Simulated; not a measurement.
**Defect states of Cs vacancy plus Cl vacancy in CsPbCl3**

Where do the states of Cs vacancy plus Cl vacancy in CsPbCl3 lie, and how far does G0W0 move them?

Calculated with an electronic-structure code; PBEsol, HSE06 and G0W0 in a supercell, plane waves, PAW.

## Step 1: Set-up

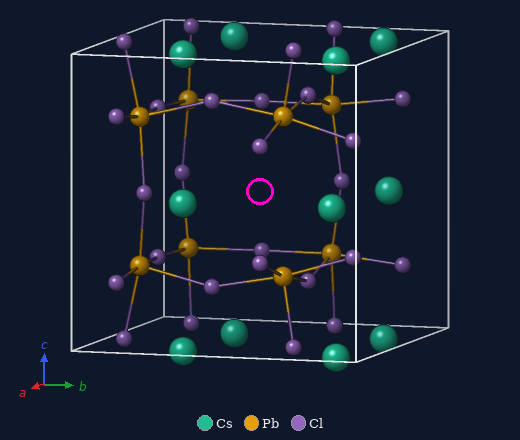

The cell as given, slightly off an axis (caesium teal, lead orange, chlorine purple). A ring marks the centre wherever it is empty. Some periodic images of atoms are drawn too.

The cell holds 38 atoms: 7 Cs, 8 Pb and 23 Cl. Its edges and angles: a = 11.210 Å, b = 11.210 Å, c = 11.210 Å, α = 90.0°, β = 90.0°, γ = 90.0°. It derives from CsPbCl3. Nearest the centre at fractional (0.125, 0.125, 0.000): Pb9 at 3.58 Å, Pb8 at 3.58 Å, Cl31 at 4.05 Å, Cl23 at 4.05 Å, Cl24 at 4.05 Å, Cl32 at 4.05 Å, Cl19 at 4.38 Å, Cl17 at 4.38 Å.

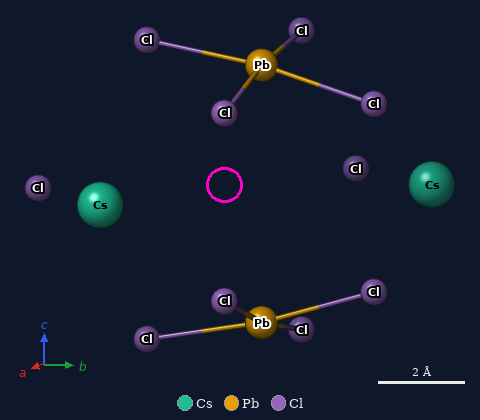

The atoms within 5 Å of the centre. A ring marks the centre wherever it is empty.

The structure was relaxed with PBEsol (ions only). Spin-orbit coupling is left out unless a step names it.

## Step 2: The perfect supercell: PBEsol

This step: DFT, PBEsol, plane waves, PAW; PAW set soft_1.

input.yaml reads:

```yaml
crystal:
  lattice:
    - [11.21, 0.0, 0.0]
    - [0.0, 11.21, 0.0]
    - [0.0, 0.0, 11.21]
  atoms:
    - { symbol: Cs, position: [0.0, 0.0, 0.0] }
    - { symbol: Cs, position: [0.0, 0.0, 0.5] }
    - { symbol: Cs, position: [0.0, 0.5, 0.0] }
    - { symbol: Cs, position: [0.0, 0.5, 0.5] }
    - { symbol: Cs, position: [0.5, 0.0, 0.0] }
    - { symbol: Cs, position: [0.5, 0.0, 0.5] }
    - { symbol: Cs, position: [0.5, 0.5, 0.0] }
    - { symbol: Cs, position: [0.5, 0.5, 0.5] }
    - { symbol: Pb, position: [0.25, 0.25, 0.25] }
    - { symbol: Pb, position: [0.25, 0.25, 0.75] }
    - { symbol: Pb, position: [0.25, 0.75, 0.25] }
    - { symbol: Pb, position: [0.25, 0.75, 0.75] }
    - { symbol: Pb, position: [0.75, 0.25, 0.25] }
    - { symbol: Pb, position: [0.75, 0.25, 0.75] }
    - { symbol: Pb, position: [0.75, 0.75, 0.25] }
    - { symbol: Pb, position: [0.75, 0.75, 0.75] }
    - { symbol: Cl, position: [0.25, 0.25, 0.0] }
    - { symbol: Cl, position: [0.25, 0.25, 0.5] }
    - { symbol: Cl, position: [0.25, 0.75, 0.0] }
    - { symbol: Cl, position: [0.25, 0.75, 0.5] }
    - { symbol: Cl, position: [0.75, 0.25, 0.0] }
    - { symbol: Cl, position: [0.75, 0.25, 0.5] }
    - { symbol: Cl, position: [0.75, 0.75, 0.0] }
    - { symbol: Cl, position: [0.75, 0.75, 0.5] }
    - { symbol: Cl, position: [0.0, 0.25, 0.25] }
    - { symbol: Cl, position: [0.0, 0.25, 0.75] }
    - { symbol: Cl, position: [0.0, 0.75, 0.25] }
    - { symbol: Cl, position: [0.0, 0.75, 0.75] }
    - { symbol: Cl, position: [0.5, 0.25, 0.25] }
    - { symbol: Cl, position: [0.5, 0.25, 0.75] }
    - { symbol: Cl, position: [0.5, 0.75, 0.25] }
    - { symbol: Cl, position: [0.5, 0.75, 0.75] }
    - { symbol: Cl, position: [0.25, 0.0, 0.25] }
    - { symbol: Cl, position: [0.25, 0.0, 0.75] }
    - { symbol: Cl, position: [0.25, 0.5, 0.25] }
    - { symbol: Cl, position: [0.25, 0.5, 0.75] }
    - { symbol: Cl, position: [0.75, 0.0, 0.25] }
    - { symbol: Cl, position: [0.75, 0.0, 0.75] }
    - { symbol: Cl, position: [0.75, 0.5, 0.25] }
    - { symbol: Cl, position: [0.75, 0.5, 0.75] }
kpoints:
  mp_grid: { grid: [2, 2, 2] }
hamiltonian:
  xc: pbesol
  pseudopotentials: { kind: paw, paw: { folder: soft_1 }, xc_functional: pbe }
scf:
  occupations: { method: fixed }
  n_extra_bands: 11
output:
  eigenvalues: true
  forces: true
  stress: true
```

The run is started by

```
> dft run input.yaml --threads 3 --pin off --max-ram 92160MiB --backend cuda --events-out ev --progress --plain --runs-dir out --devices 1 --max-vram 13GiB
```

Numbers of over 12 decimals in the logs are rounded to 6 here.

The program printed:

```text
scf.n_extra_bands = 11 over 176 filled bands (N_el = 352.0): the run solves 187 bands
GPUs: using 1 of 1 available (devices: 1).
Engine: dft, x86_64-unknown-linux-gnu
Pseudopotentials: kind: paw
Pseudopotential: Cs, paw, valence charge 9, recommended cutoff 420 eV (normal), soft_1/Cs.paw
Pseudopotential: Pb, paw, valence charge 14, recommended cutoff 420 eV (normal), soft_1/Pb.paw
[...]
--- Band table (eV) ---
  k-point 0: bands = [... 172 lower, 3.2343, 3.2343, 3.2343, 4.0529, 5.8583, 5.8583, 5.8583, 6.4599, ... 7 higher]
  k-point 1: bands = [... 172 lower, 2.5946, 2.5946, 3.4297, 3.4297, 6.1558, 6.1558, 6.1558, 6.1558, ... 7 higher]
  k-point 2: bands = [... 172 lower, 2.7861, 2.7861, 2.7861, 2.7861, 6.4263, 6.4263, 6.4263, 6.4263, ... 7 higher]
  k-point 3: bands = [... 172 lower, 1.9299, 1.9299, 1.9299, 1.9299, 7.8656, 7.8656, 7.8656, 7.8656, ... 7 higher]
[key lines of the parts left out:]
SCF converged after 8 iterations
Free energy (F): -164263.649828 eV
Fermi energy:    4.052862 eV
P = ⅓ Tr σ = 0.2776 GPa (2.776 kbar)
```

Elapsed: 9.2 s, on 1 × NVIDIA H100 80GB HBM3 (shared by 6 runs) with 3 threads of AMD EPYC 7R13 (Zen 3), shared host; peak memory 1.2 GiB; 8.6 s of CPU time.

This step gave:

- pressure: 0.2776 GPa
- gap: 1.805 eV
- valence top at: k = Γ
- conduction bottom at: k = Γ
- least direct gap: 1.805 eV

In a supercell the zone is folded, so edges from different points of the primitive zone can meet at one k.

## Step 3: The perfect supercell: G0W0

G0W0 replaces the xc potential by the self-energy, built once from these orbitals. Only a window of levels is corrected, while the sums run over the empty bands that the input names. This step takes PAW set soft_1 files.

This step: G0W0 on PBEsol, plane waves, PAW; PAW set soft_1.

input.yaml: that of step 2 with these lines changed.

```diff
@@ -53,6 +53,6 @@
   occupations: { method: fixed }
-  n_extra_bands: 11
-output:
-  eigenvalues: true
-  forces: true
-  stress: true
+gw:
+  n_empty_bands: 1130
+  ecut_chi: 75.0
+  qp_bands: [v5, c5]
+  screening: { model: contour_deformation }
```

The program printed:

```text
GPUs: using 1 of 1 available (devices: 1).
[...]
GPU FFT provider: cuFFT
GPU libraries: cuBLAS 13.8.2, cuFFT 12.4.0, cuSOLVER 12.3.4
Crystal: 40 atoms, lattice volume = 1408.695 Å³
Basis set: ecut = 420 eV, 27609 PW (Γ)
Bands: 216, of which v1, the nominal top of the filled ones, is band 176 counted from 1 (175 counted from 0)
Symmetry: 384 space group operations
[...]
k-points: 4 of 8
[...]
0   179      5.8582    -7.9289    -3.0266   -11.8879  0.8037     6.8088     6.7906  root
[...]
3   178      7.8656    -9.0358    -3.3798   -13.4591  0.7794     8.9425     8.9091  root
     3   179      7.8656    -9.0358    -3.3798   -13.4591  0.7794     8.9425     8.9091  root
     3   180      7.8656    -9.0358    -3.3798   -13.4591  0.7794     8.9425     8.9091  root
     3   181      7.8656    -9.0358    -3.3798   -13.4591  0.7794     8.9425     8.9091  root
[key lines of the parts left out:]
SCF converged after 8 iterations
Free energy (F): -164263.650388 eV
Fermi energy:    4.052857 eV
```

Run time: 1.9 min. Hardware: 1 × NVIDIA H100 80GB HBM3 (shared by 6 runs) with 3 threads; peak memory 6.6 GiB.

Numbers from this step:

| Item | Value |
| --- | --- |
| bands summed | 1306 |
| RPA ε∞ on this mesh (eigenvalues) | 4.624, 4.624, 4.624 |
| plane waves in the screening matrix | 2103 |
| G0W0 gap on the mesh | 2.927 eV |
| k of the valence top | 0, 0, 0 |
| k of the conduction bottom | 0, 0, 0 |
| starting gap on the mesh | 1.805 eV |
| least direct G0W0 gap on the computed points | 2.927 eV |

The gap on the mesh goes from 1.81 eV to 2.93 eV, a correction of +1.12 eV. Between the two edge states, bare exchange in place of the xc potential would open the gap by 5.55 eV, and correlation takes back 4.43 eV.

## Step 4: The perfect supercell: HSE06

The screened hybrid is the usual rung above semilocal functionals: a quarter of exact exchange, cut off beyond a few ångström.

This step: DFT, HSE06, plane waves, PAW; PAW set soft_1.

input.yaml: that of step 3 with these lines changed.

```diff
@@ -49,10 +49,12 @@
 hamiltonian:
-  xc: pbesol
-  pseudopotentials: { kind: paw, paw: { folder: soft_1 }, xc_functional: pbe }
+  xc: hse06
+  pseudopotentials: { kind: paw, paw: { folder: soft_1 } }
 scf:
   occupations: { method: fixed }
-gw:
-  n_empty_bands: 1130
-  ecut_chi: 75.0
-  qp_bands: [v5, c5]
-  screening: { model: contour_deformation }
+  n_extra_bands: 7
+output:
+  eigenvalues: true
+  write_density: true
+  write_potential: true
+  elf: true
+  volumetric_format: npy
```

The program printed:

```text
[...]
GPUs: using 1 of 1 available (devices: 1).
[...]
davidson cushion auto → on  (no smearing: the cushion is to keep the highest requested band from converging to the state above it; pin scf.eigensolver.cushion to override)
[...]
GPU FFT provider: cuFFT
GPU libraries: cuBLAS 13.8.2, cuFFT 12.4.0, cuSOLVER 12.3.4
Crystal: 40 atoms, lattice volume = 1408.695 Å³
Basis set: ecut = 420 eV, 27609 PW (Γ)
[...]
E sigma→0 (E₀):  -166691.019623 eV
Fermi energy:    3.744328 eV
[...]
--- Band table (eV) ---
  k-point 0: bands = [... 172 lower, 2.8029, 2.8029, 2.8029, 3.7443, 6.3536, 6.3536, 6.3536, 6.9686, ... 3 higher]
  k-point 1: bands = [... 172 lower, 2.0778, 2.0778, 3.0592, 3.0592, 6.6544, 6.6544, 6.6544, 6.6544, ... 3 higher]
  k-point 2: bands = [... 172 lower, 2.3406, 2.3406, 2.3406, 2.3406, 6.9311, 6.9311, 6.9311, 6.9311, ... 3 higher]
  k-point 3: bands = [... 172 lower, 1.4027, 1.4027, 1.4027, 1.4027, 8.4378, 8.4378, 8.4378, 8.4378, ... 3 higher]
[key lines of the parts left out:]
Free energy (F): -166691.019623 eV
```

The job ended after 95 s (1 × NVIDIA H100 80GB HBM3 (shared by 6 runs) with 3 threads; peak memory 3 GiB).

This step gave:

| Property | Result |
| --- | --- |
| gap | 2.609 eV |
| valence top at | k = Γ |
| conduction bottom at | k = Γ |
| least direct gap | 2.609 eV |

The gap stands +0.80 eV against PBEsol.

## Step 5: Is the closed shell lowest? The triplet at this geometry

This step: DFT, PBEsol, plane waves, PAW; PAW set soft_1.

input.yaml reads:

```yaml
crystal:
  lattice:
    - [11.21, 0.0, 0.0]
    - [0.0, 11.21, 0.0]
    - [0.0, 0.0, 11.21]
  atoms:
    - { symbol: Cs, position: [-0.0074653179, -0.0074653179, 0.5] }
    - { symbol: Cs, position: [-0.0126218625, 0.5339708417, 0.0] }
    - { symbol: Cs, position: [-0.0182839363, 0.5138136943, 0.5] }
    - { symbol: Cs, position: [0.5339708417, -0.0126218625, 0.0] }
    - { symbol: Cs, position: [0.5138136943, -0.0182839363, 0.5] }
    - { symbol: Cs, position: [0.5002984882, 0.5002984882, 0.0] }
    - { symbol: Cs, position: [0.5221847564, 0.5221847564, 0.5] }
    - { symbol: Pb, position: [0.2464015331, 0.2464015331, 0.2694236954] }
    - { symbol: Pb, position: [0.2464015331, 0.2464015331, 0.7305763046] }
    - { symbol: Pb, position: [0.2533921662, 0.7449210848, 0.2505752252] }
    - { symbol: Pb, position: [0.2533921662, 0.7449210848, 0.7494247748] }
    - { symbol: Pb, position: [0.7449210848, 0.2533921662, 0.2505752252] }
    - { symbol: Pb, position: [0.7449210848, 0.2533921662, 0.7494247748] }
    - { symbol: Pb, position: [0.7527805862, 0.7527805862, 0.2491580283] }
    - { symbol: Pb, position: [0.7527805862, 0.7527805862, 0.7508419717] }
    - { symbol: Cl, position: [0.3004020543, 0.3004020543, 0.5] }
    - { symbol: Cl, position: [0.2995929834, 0.7756639226, 0.0] }
    - { symbol: Cl, position: [0.2454693056, 0.687260231, 0.5] }
    - { symbol: Cl, position: [0.7756639226, 0.2995929834, 0.0] }
    - { symbol: Cl, position: [0.687260231, 0.2454693056, 0.5] }
    - { symbol: Cl, position: [0.7206549538, 0.7206549538, 0.0] }
    - { symbol: Cl, position: [0.7677512835, 0.7677512835, 0.5] }
    - { symbol: Cl, position: [-0.0017637244, 0.2531178803, 0.313076078] }
    - { symbol: Cl, position: [-0.0017637244, 0.2531178803, 0.686923922] }
    - { symbol: Cl, position: [0.0028516672, 0.7263177631, 0.2517090402] }
    - { symbol: Cl, position: [0.0028516672, 0.7263177631, 0.7482909598] }
    - { symbol: Cl, position: [0.4914809176, 0.2448189231, 0.1967384584] }
    - { symbol: Cl, position: [0.4914809176, 0.2448189231, 0.8032615416] }
    - { symbol: Cl, position: [0.502951259, 0.7433842447, 0.279927206] }
    - { symbol: Cl, position: [0.502951259, 0.7433842447, 0.720072794] }
    - { symbol: Cl, position: [0.2531178803, -0.0017637244, 0.313076078] }
    - { symbol: Cl, position: [0.2531178803, -0.0017637244, 0.686923922] }
    - { symbol: Cl, position: [0.2448189231, 0.4914809176, 0.1967384584] }
    - { symbol: Cl, position: [0.2448189231, 0.4914809176, 0.8032615416] }
    - { symbol: Cl, position: [0.7263177631, 0.0028516672, 0.2517090402] }
    - { symbol: Cl, position: [0.7263177631, 0.0028516672, 0.7482909598] }
    - { symbol: Cl, position: [0.7433842447, 0.502951259, 0.279927206] }
    - { symbol: Cl, position: [0.7433842447, 0.502951259, 0.720072794] }
kpoints:
  mp_grid: { grid: [2, 2, 2] }
hamiltonian:
  xc: pbesol
  pseudopotentials: { kind: paw, paw: { folder: soft_1 }, xc_functional: pbe }
scf:
  occupations: { method: fermi_dirac, width: 0.01 }
  n_extra_bands: 16
output:
  eigenvalues: true
  forces: true
  stress: true
magnetization:
  spin_polarized: true
  initial_magnetization: 2.0
  spin_locking: { lock_magnetization: hard }
```

The program printed:

```text
[...]
k-point 1 ↑: bands = [... 164 lower, 1.7861, 1.8184, 2.3810, 2.4430, 5.3025, 5.4288, 5.4395, 5.5189, ... 13 higher]
  k-point 2 ↑: bands = [... 164 lower, 1.7686, 1.7866, 2.2066, 2.4231, 5.1339, 5.4100, 5.4249, 5.5427, ... 13 higher]
  k-point 5 ↓: bands = [... 164 lower, 1.4858, 1.5278, 1.5416, 1.6356, 5.8411, 6.4132, 6.4273, 6.5841, ... 13 higher]
[key lines of the parts left out:]
SCF converged after 14 iterations
Magnetization: 2.0000 μB (169.0000 up, 167.0000 down)
Free energy (F): -157609.908976 eV
Fermi energy:    3.815144 (↑ 5.382028, ↓ 2.248260) eV
P = ⅓ Tr σ = -0.5565 GPa (-5.565 kbar)
```

It took 19 s on 1 × NVIDIA H100 80GB HBM3 (shared by 6 runs) with 3 threads; peak memory 1.3 GiB; 13 s of CPU time.

[end of part 1 of 2]

[Paths, hosts, dates, memory and timing lines, banners, echoed tables and standing remarks are left out of the program output.]

[Logs are printed without paths, hosts, clocks, repeated set-up lines and the standing remarks that a program may print on its own settings, such as how far it seeks lower states.]

[Runs of the session that timed out or met a known fault of the program may be left out.]

[Cells called generated may have been cut or substituted from an entry of the Crystallography Open Database or the Materials Project.]

[Hosts, paths, dates, database ids (printed as entryN), source tags and the programs' standing remarks are cut or masked in the printed files.]
